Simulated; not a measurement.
**SiIF₂ radical: single points with varied inputs**

Aim: run SiIF₂ radical under a spread of inputs, and see what each costs and gives.

Program: an electronic-structure code, Gaussian basis. Level of theory: the settings change from run to run. These are calculated values, not measurements.

## (1) The relaxed structure

The geometry comes from an earlier relaxation with PBE0-D4 in a triple-zeta def2 set; it is a stationary point. I takes a core potential in def2 sets; no spin-orbit term is included.

SMILES `F[Si](F)I`, 4 atoms, charge 0, spin multiplicity 2.

Atoms are counted from 1 here; the program's logs count them from 0.

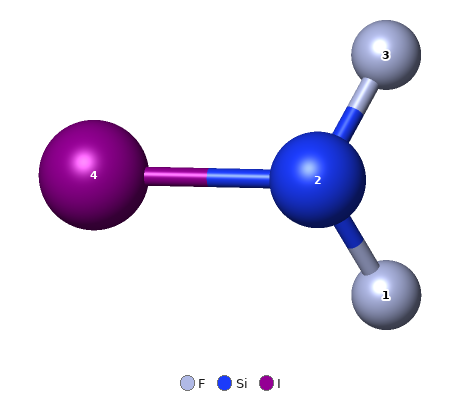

The geometry (fluorine light blue, silicon blue, iodine purple); atoms are numbered from 1 in the order of the file.

## (2) CCSDT/STO-3G

Set apart from the defaults: coordinates scaled by 1.12.

in.yaml reads:

```yaml
crystal:
  periodic: [false, false, false]
  atoms:
    - {symbol: F, position_ang: [-0.992678, -1.300385, 0.712538]}
    - {symbol: Si, position_ang: [0.020646, 0.152554, 0.554959]}
    - {symbol: F, position_ang: [1.696245, -0.428911, 0.424749]}
    - {symbol: I, position_ang: [-0.661942, 1.509095, -1.714871]}
basis:
  gaussian: {orbitals: STO-3G}
magnetization: {spin_polarized: true, initial_magnetization: 1}
hamiltonian: {xc: {name: HF}}
correlation: {method: ccsdt}
```

On the command line:

```sh
$ dft run in.yaml --threads 4 --pin off --events-out ev --progress --plain --max-ram 10444MiB
```

Output, cut to the lines that bear on the results:

```text
Functional definition: HF
  name "HF"
  cite "Fock, Z. Phys. 61, 126 (1930) doi:10.1007/BF01340294"
  parent pbe
[...]
668 factors; integrals over basis functions are off by at most 6.0e-8 eV
[...]
mean field -199523.87904161 eV, -7332.3673126365 hartree, gradient 1.8e-6 eV, S^2 0.783829; 4 other end points of the search recorded, 0 dependent functions left out
determinant -199523.87904161 eV, -7332.3673126365 hartree, with singles and doubles -199526.57229771 eV, -7332.4662879727 hartree
determinant -199521.52127303 eV, -7332.2806662393 hartree, with singles and doubles -199523.99224818 eV, -7332.3714729012 hartree
determinant -199521.40898884 eV, -7332.2765398715 hartree, with singles and doubles -199523.91710131 eV, -7332.3687113045 hartree
25 core orbitals not correlated: weight in the atoms' cores, before any rotation towards them, 1.000 or more for the frozen orbitals, at most 0.000 for the correlated occupied ones
reference -199523.87904161 eV, -7332.3673126365 hartree; 18, 17 occupied and 3, 4 virtual orbitals, 668 factors
second order -2.03895199 eV of doubles, -0.00000000 eV of singles
cycle   1  -2.31990192 eV  change   -2.8e-1 eV  update   1.2e-1
[...]
cycle  22  -2.96638861 eV  change    1.8e-7 eV  update   1.2e-6
Total energy: -199526.84543022 eV, -7332.4763254072 hartree
```

Run time: 3.8 s. Hardware: 4 threads of Arm Neoverse V1, shared host.

⟨S²⟩ 0.784, T1 0.019.

## (3) r2SCAN50/def2-SVPD

Set apart from the defaults: charge -1, multiplicity 1, finite nuclei, high accuracy.

in.yaml reads:

```yaml
crystal:
  periodic: [false, false, false]
  atoms:
    - {symbol: F, position_ang: [-0.886320, -1.161058, 0.636195]}
    - {symbol: Si, position_ang: [0.018434, 0.136209, 0.495499]}
    - {symbol: F, position_ang: [1.514504, -0.382957, 0.379241]}
    - {symbol: I, position_ang: [-0.591019, 1.347406, -1.531135]}
basis:
  gaussian: {orbitals: def2-SVPD, nuclear_model: gaussian}
total_charge: -1
hamiltonian: {xc: {name: r2SCAN50}}
accuracy: high
output: {forces: true}
```

Same command.

Output, cut to the lines that bear on the results:

```text
Functional definition: r2SCAN50
  name "r2SCAN50"
  cite "Bursch, Neugebauer, Ehlert & Grimme, J. Chem. Phys. 156, 134105 (2022) doi:10.1063/5.0086040"
  cite "Furness, Kaplan, Ning, Perdew & Sun, J. Phys. Chem. Lett. 11, 8208 (2020) doi:10.1021/acs.jpclett.0c02405"
  cite "Furness, Kaplan, Ning, Perdew & Sun, J. Phys. Chem. Lett. 11, 9248 (2020) doi:10.1021/acs.jpclett.0c03077"
  parent r2scan
[...]
2136 factors; integrals over basis functions are off by at most 3.9e-9 eV
[...]
mean field -21407.80676561 eV, -786.7223879036 hartree, gradient 7.5e-8 eV, S^2 0.000000; 0 other end points of the search recorded, 0 dependent functions left out
[...]
reference -21407.80676617 eV, -786.7223879240 hartree; 29, 29 occupied and 76, 76 virtual orbitals, 2136 factors
Total energy: -21407.80676617 eV, -786.7223879240 hartree
Atom 0 at    -0.886320    -1.161058     0.636195 Å, force    -1.042223    -2.657136    -0.876665 eV/Å
Atom 1 at     0.018434     0.136209     0.495499 Å, force    -0.716777     3.732814     4.606468 eV/Å
Atom 2 at     1.514504    -0.382957     0.379241 Å, force     2.199294    -1.606568    -1.223597 eV/Å
Atom 3 at    -0.591019     1.347406    -1.531135 Å, force    -0.440294     0.530890    -2.506207 eV/Å
Dipole moment:    -0.130093     0.168954    -0.703889 e Å
```

Wall time 8 s (4 threads of Arm Neoverse V1, shared host); peak memory 0.47 GiB.

Largest force 5.972 eV/Å.

## (4) BHLYP/def2-TZVPD

This run has atoms shaken by 0.15 Å.

in.yaml reads:

```yaml
crystal:
  periodic: [false, false, false]
  atoms:
    - {symbol: F, position_ang: [-0.635642, -1.016264, 0.715524]}
    - {symbol: Si, position_ang: [0.163083, -0.130077, 0.395691]}
    - {symbol: F, position_ang: [1.541285, -0.428519, 0.413735]}
    - {symbol: I, position_ang: [-0.479455, 1.348842, -1.453347]}
basis:
  gaussian: {orbitals: def2-TZVPD}
magnetization: {spin_polarized: true, initial_magnetization: 1}
hamiltonian: {xc: {name: BHLYP}}
output: {forces: true}
```

The command is unchanged.

Output, cut to the lines that bear on the results:

```text
Functional definition: BHLYP
  name "BHLYP"
  cite "Becke, J. Chem. Phys. 98, 1372 (1993) doi:10.1063/1.464304"
  cite "Becke, Phys. Rev. A 38, 3098 (1988) doi:10.1103/PhysRevA.38.3098"
  cite "Lee, Yang & Parr, Phys. Rev. B 37, 785 (1988) doi:10.1103/PhysRevB.37.785"
[...]
1245 factors; their error is unknown
[...]
mean field -21409.81670651 eV, -786.7962518691 hartree, gradient 2.4e-5 eV, S^2 0.754596; 0 other end points of the search recorded, 0 dependent functions left out
[...]
reference -21409.81687255 eV, -786.7962579713 hartree; 29, 28 occupied and 153, 154 virtual orbitals, 1245 factors
Total energy: -21409.81687255 eV, -786.7962579713 hartree
Atom 0 at    -0.635642    -1.016264     0.715524 Å, force   -23.458947   -27.177300     8.640450 eV/Å
Atom 1 at     0.163083    -0.130077     0.395691 Å, force    13.927987    30.188933    -7.426962 eV/Å
Atom 2 at     1.541285    -0.428519     0.413735 Å, force     9.616854    -2.895162    -0.519099 eV/Å
Atom 3 at    -0.479455     1.348842    -1.453347 Å, force    -0.085895    -0.116472    -0.694389 eV/Å
Dipole moment:    -0.018595    -0.356166     0.125687 e Å
```

It took 4.8 s on 4 threads of Arm Neoverse V1, shared host; peak memory 0.48 GiB.

Largest force 36.927 eV/Å, dipole 1.82 D, ⟨S²⟩ 0.755.

## (5) PBE-QIDH/def2-TZVPD

Set apart from the defaults: a point charge of 2.00 e beside it.

in.yaml reads:

```yaml
crystal:
  periodic: [false, false, false]
  atoms:
    - {symbol: F, position_ang: [-0.886320, -1.161058, 0.636195]}
    - {symbol: Si, position_ang: [0.018434, 0.136209, 0.495499]}
    - {symbol: F, position_ang: [1.514504, -0.382957, 0.379241]}
    - {symbol: I, position_ang: [-0.591019, 1.347406, -1.531135]}
basis:
  gaussian: {orbitals: def2-TZVPD, point_charges: [{charge: 2.00, position_ang: [5.964, -0.285, 0.709]}]}
magnetization: {spin_polarized: true, initial_magnetization: 1}
hamiltonian: {xc: {name: PBE-QIDH}}
output: {forces: true}
```

Same command.

Output, cut to the lines that bear on the results:

```text
Functional definition: PBE-QIDH
  name "PBE-QIDH"
  cite "Brémond, Sancho-García, Pérez-Jiménez & Adamo, J. Chem. Phys. 141, 031101 (2014) doi:10.1063/1.4890314"
  cite "Perdew, Burke & Ernzerhof, Phys. Rev. Lett. 77, 3865 (1996) doi:10.1103/PhysRevLett.77.3865"
[...]
1301 factors; integrals over basis functions are off by at most 7.9e-4 eV
[...]
mean field -21392.77215100 eV, -786.1698760076 hartree, gradient 5.7e-6 eV, S^2 0.758218; 0 other end points of the search recorded, 0 dependent functions left out
11 core orbitals not correlated: weight in the atoms' cores, before any rotation towards them, 1.000 or more for the frozen orbitals, at most 0.000 for the correlated occupied ones
reference -21392.77216633 eV, -786.1698765707 hartree; 18, 17 occupied and 153, 154 virtual orbitals, 1301 factors
second order -32.67105970 eV of doubles, -0.00000000 eV of singles
[...]
Total energy: -21403.66251956 eV, -786.5700896703 hartree
Atom 0 at    -0.886320    -1.161058     0.636195 Å, force     0.529577     0.458894    -0.013351 eV/Å
Atom 1 at     0.018434     0.136209     0.495499 Å, force    -1.521054     0.108482    -0.354385 eV/Å
Atom 2 at     1.514504    -0.382957     0.379241 Å, force     1.000048    -0.312521    -0.028392 eV/Å
Atom 3 at    -0.591019     1.347406    -1.531135 Å, force     0.195913    -0.231154     0.428261 eV/Å
Dipole moment:    -0.463392     0.303191    -0.100265 e Å
```

Wall time 22 s (4 threads of Arm Neoverse V1, shared host); peak memory 0.81 GiB.

Largest force 1.566 eV/Å, dipole 2.70 D, ⟨S²⟩ 0.758.

## (6) r2SCAN50/def2-TZVPD

Set apart from the defaults: finite nuclei, relativity set to scalar.

in.yaml: that of step 5 with these lines changed.

```diff
@@ -8,5 +8,4 @@
 basis:
-  gaussian: {orbitals: def2-TZVPD, point_charges: [{charge: 2.00, position_ang: [5.964, -0.285, 0.709]}]}
+  gaussian: {orbitals: def2-TZVPD, nuclear_model: gaussian}
 magnetization: {spin_polarized: true, initial_magnetization: 1}
-hamiltonian: {xc: {name: PBE-QIDH}}
-output: {forces: true}
+hamiltonian: {xc: {name: r2SCAN50}, pseudopotentials: {relativity: scalar}}
```

Launched as before.

Output, cut to the lines that bear on the results:

```text
Functional definition: r2SCAN50
  name "r2SCAN50"
  cite "Bursch, Neugebauer, Ehlert & Grimme, J. Chem. Phys. 156, 134105 (2022) doi:10.1063/5.0086040"
  cite "Furness, Kaplan, Ning, Perdew & Sun, J. Phys. Chem. Lett. 11, 8208 (2020) doi:10.1021/acs.jpclett.0c02405"
  cite "Furness, Kaplan, Ning, Perdew & Sun, J. Phys. Chem. Lett. 11, 9248 (2020) doi:10.1021/acs.jpclett.0c03077"
  parent r2scan
[...]
1245 factors; their error is unknown
[...]
mean field -21435.10882653 eV, -787.7257201362 hartree, gradient 5.3e-5 eV, S^2 0.757347; 0 other end points of the search recorded, 0 dependent functions left out
reference -21435.10883880 eV, -787.7257205871 hartree; 29, 28 occupied and 153, 154 virtual orbitals, 1245 factors
Total energy: -21435.10883880 eV, -787.7257205871 hartree
Relativity: scalar
```

Wall time 7 s (4 threads of Arm Neoverse V1, shared host); peak memory 0.49 GiB.

⟨S²⟩ 0.757.

## (7) LC-wPBE/def2-TZVP

Options: a point charge of -1.00 e beside it, high accuracy, the search for lower states set to off.

in.yaml: that of step 6 with these lines changed.

```diff
@@ -8,4 +8,6 @@
 basis:
-  gaussian: {orbitals: def2-TZVPD, nuclear_model: gaussian}
+  gaussian: {orbitals: def2-TZVP, point_charges: [{charge: -1.00, position_ang: [5.429, 0.422, -0.657]}]}
 magnetization: {spin_polarized: true, initial_magnetization: 1}
-hamiltonian: {xc: {name: r2SCAN50}, pseudopotentials: {relativity: scalar}}
+hamiltonian: {xc: {name: LC-wPBE}}
+accuracy: high
+scf: {lower_state_search: off}
```

The command is unchanged.

Output, cut to the lines that bear on the results:

```text
Functional definition: LC-wPBE
  name "LC-wPBE"
  cite "Vydrov & Scuseria, J. Chem. Phys. 125, 234109 (2006) doi:10.1063/1.2409292"
  cite "Heyd & Scuseria, J. Chem. Phys. 120, 7274 (2004) doi:10.1063/1.1668634"
  cite "Ernzerhof & Perdew, J. Chem. Phys. 109, 3313 (1998) doi:10.1063/1.476928"
  cite "Perdew, Burke & Ernzerhof, Phys. Rev. Lett. 77, 3865 (1996) doi:10.1103/PhysRevLett.77.3865"
  parent pbe
[...]
2478 factors; integrals over basis functions are off by at most 1.4e-8 eV
533 factors; integrals over basis functions are off by at most 1.6e-9 eV
[...]
mean field -21413.81095851 eV, -786.9430379228 hartree, gradient 3.5e-8 eV, S^2 0.756720; 0 other end points of the search recorded, 0 dependent functions left out
reference -21413.81095851 eV, -786.9430379228 hartree; 29, 28 occupied and 120, 121 virtual orbitals, 2478 factors
Total energy: -21413.81095851 eV, -786.9430379228 hartree
Checks for a lower state left out: stability, starts, cluster_reference, orbital_swaps, neighbouring_geometries, increment
```

Run time: 8 s. Hardware: 4 threads of Arm Neoverse V1, shared host; peak memory 0.41 GiB.

⟨S²⟩ 0.757.

## (8) revPBE/def2-TZVP

This run has charge +1, multiplicity 1, atoms shaken by 0.15 Å, a grid of angular degree 47, D3(BJ) with three-body dispersion.

in.yaml reads:

```yaml
crystal:
  periodic: [false, false, false]
  atoms:
    - {symbol: F, position_ang: [-0.937600, -1.074937, 0.592924]}
    - {symbol: Si, position_ang: [0.077985, 0.207419, 0.430686]}
    - {symbol: F, position_ang: [1.380638, -0.293588, 0.237621]}
    - {symbol: I, position_ang: [-0.587340, 1.305520, -1.566324]}
basis:
  gaussian: {orbitals: def2-TZVP, final_grid: {core_spheres: 20, valence_spheres: 16, degree: 47}}
total_charge: 1
hamiltonian: {xc: {name: revPBE}, dispersion: d3bjatm}
output: {forces: true}
```

Launched as before.

Output, cut to the lines that bear on the results:

```text
Functional definition: revPBE
  name "revPBE"
  cite "Zhang & Yang, Phys. Rev. Lett. 80, 890 (1998) doi:10.1103/PhysRevLett.80.890"
  cite "Perdew, Burke & Ernzerhof, Phys. Rev. Lett. 77, 3865 (1996) doi:10.1103/PhysRevLett.77.3865"
[...]
931 factors; their error is unknown
[...]
mean field -21406.00277474 eV, -786.6560924620 hartree, gradient 3.8e-5 eV, S^2 0.000000; 2 other end points of the search recorded, 0 dependent functions left out
[...]
reference -21406.00281524 eV, -786.6560939503 hartree; 28, 28 occupied and 121, 121 virtual orbitals, 931 factors
Total energy: -21406.22012667 eV, -786.6640799980 hartree
Atom 0 at    -0.937600    -1.074937     0.592924 Å, force     0.996020     1.809595     0.924753 eV/Å
Atom 1 at     0.077985     0.207419     0.430686 Å, force   -10.530847     0.460828    -1.216161 eV/Å
Atom 2 at     1.380638    -0.293588     0.237621 Å, force     9.786460    -3.114580    -0.046887 eV/Å
Atom 3 at    -0.587340     1.305520    -1.566324 Å, force    -0.251632     0.844157     0.338295 eV/Å
Dipole moment:     0.215451     0.150871     0.586137 e Å
```

Run time: 3.6 s. Hardware: 4 threads of Arm Neoverse V1, shared host.

Largest force 10.611 eV/Å.

## (9) HF/def2-TZVPP

Options: atoms shaken by 0.03 Å, density fitting with def2-universal-jkfit.

in.yaml reads:

```yaml
crystal:
  periodic: [false, false, false]
  atoms:
    - {symbol: F, position_ang: [-0.878682, -1.165468, 0.641914]}
    - {symbol: Si, position_ang: [-0.007556, 0.161751, 0.478444]}
    - {symbol: F, position_ang: [1.474438, -0.412497, 0.410484]}
    - {symbol: I, position_ang: [-0.574862, 1.364381, -1.526851]}
basis:
  gaussian: {orbitals: def2-TZVPP, fitting: {mean_field: def2-universal-jkfit}}
magnetization: {spin_polarized: true, initial_magnetization: 1}
hamiltonian: {xc: {name: HF}}
output: {forces: true}
```

Same command.

Output, cut to the lines that bear on the results:

```text
Functional definition: HF
  name "HF"
  cite "Fock, Z. Phys. 61, 126 (1930) doi:10.1007/BF01340294"
  parent pbe
[...]
500 factors; integrals over basis functions are off by at most 1.6e0 eV
[...]
mean field -21353.08403958 eV, -784.7113648145 hartree, gradient 2.0e-5 eV, S^2 0.759680; 0 other end points of the search recorded, 0 dependent functions left out
[...]
reference -21353.08403958 eV, -784.7113648145 hartree; 29, 28 occupied and 125, 126 virtual orbitals, 500 factors
Total energy: -21353.08403958 eV, -784.7113648145 hartree
Atom 0 at    -0.878682    -1.165468     0.641914 Å, force     0.452203     1.128892    -0.191199 eV/Å
Atom 1 at    -0.007556     0.161751     0.478444 Å, force     0.529125    -1.865822     0.584062 eV/Å
Atom 2 at     1.474438    -0.412497     0.410484 Å, force    -0.888203     0.585251    -0.033380 eV/Å
Atom 3 at    -0.574862     1.364381    -1.526851 Å, force    -0.093125     0.151679    -0.359483 eV/Å
Dipole moment:    -0.087355     0.299584     0.042408 e Å
```

Wall time 1.7 s (4 threads of Arm Neoverse V1, shared host).

Largest force 2.025 eV/Å, dipole 1.51 D, ⟨S²⟩ 0.760.

## (10) RPBE/x2c-TZVPPall

This run has atoms shaken by 0.08 Å.

in.yaml reads:

```yaml
crystal:
  periodic: [false, false, false]
  atoms:
    - {symbol: F, position_ang: [-0.858075, -1.090319, 0.627051]}
    - {symbol: Si, position_ang: [-0.068724, 0.019392, 0.254919]}
    - {symbol: F, position_ang: [1.526765, -0.393714, 0.220007]}
    - {symbol: I, position_ang: [-0.595441, 1.369474, -1.434285]}
basis:
  gaussian: {orbitals: x2c-TZVPPall}
magnetization: {spin_polarized: true, initial_magnetization: 1}
hamiltonian: {xc: {name: RPBE}}
output: {forces: true}
```

Same command.

Output, cut to the lines that bear on the results:

```text
Functional definition: RPBE
  name "RPBE"
  cite "Hammer, Hansen & Nørskov, Phys. Rev. B 59, 7413 (1999) doi:10.1103/PhysRevB.59.7413"
  cite "Perdew, Burke & Ernzerhof, Phys. Rev. Lett. 77, 3865 (1996) doi:10.1103/PhysRevLett.77.3865"
[...]
1105 factors; their error is unknown
[...]
mean field -206964.50618818 eV, -7605.8053168348 hartree, gradient 2.3e-5 eV, S^2 0.752016; 0 other end points of the search recorded, 0 dependent functions left out
[...]
reference -206964.50621617 eV, -7605.8053178634 hartree; 43, 42 occupied and 121, 122 virtual orbitals, 1105 factors
Total energy: -206964.50621617 eV, -7605.8053178634 hartree
Relativity: scalar
Atom 0 at    -0.858075    -1.090319     0.627051 Å, force    -6.279355    -9.222279     2.238767 eV/Å
Atom 1 at    -0.068724     0.019392     0.254919 Å, force     7.854977     7.356572     1.592456 eV/Å
Atom 2 at     1.526765    -0.393714     0.220007 Å, force    -0.506968    -0.264812    -0.360320 eV/Å
Atom 3 at    -0.595441     1.369474    -1.434285 Å, force    -1.068654     2.130518    -3.470904 eV/Å
Dipole moment:    -0.250797     0.079161    -0.177438 e Å
```

Run time: 2.6 s. Hardware: 4 threads of Arm Neoverse V1, shared host.

Largest force 11.379 eV/Å, dipole 1.52 D, ⟨S²⟩ 0.752.

## (11) The runs in one table

```
              level  charge  multiplicity               geometry  functions  energy (eV)   time
       CCSDT/STO-3G       0             2                 scaled         46  -199526.845  3.8 s
 r2SCAN50/def2-SVPD      -1             1                relaxed        105   -21407.807    8 s
   BHLYP/def2-TZVPD       0             2                 shaken        182   -21409.817  4.8 s
PBE-QIDH/def2-TZVPD       0             2  relaxed, point charge        182   -21403.663   22 s
r2SCAN50/def2-TZVPD       0             2                relaxed        182   -21435.109    7 s
  LC-wPBE/def2-TZVP       0             2  relaxed, point charge        149   -21413.811    8 s
   revPBE/def2-TZVP       1             1                 shaken        149   -21406.220  3.6 s
      HF/def2-TZVPP       0             2                 shaken        154   -21353.084  1.7 s
  RPBE/x2c-TZVPPall       0             2                 shaken        164  -206964.506  2.6 s
```

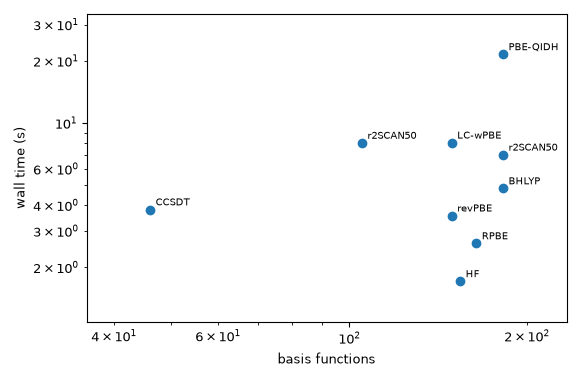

Wall time against the number of basis functions (shared host).

## (12) Results

```
quantity                      value
    runs                          9
quickest       HF/def2-TZVPP, 1.7 s
 slowest  PBE-QIDH/def2-TZVPD, 22 s
```

What this shows: The runs differ in state or geometry as well as level, so their energies can't be set against each other. PBE-QIDH/def2-TZVPD took 13 times as long as HF/def2-TZVPP. The jobs differ in tasks and options as well as level.
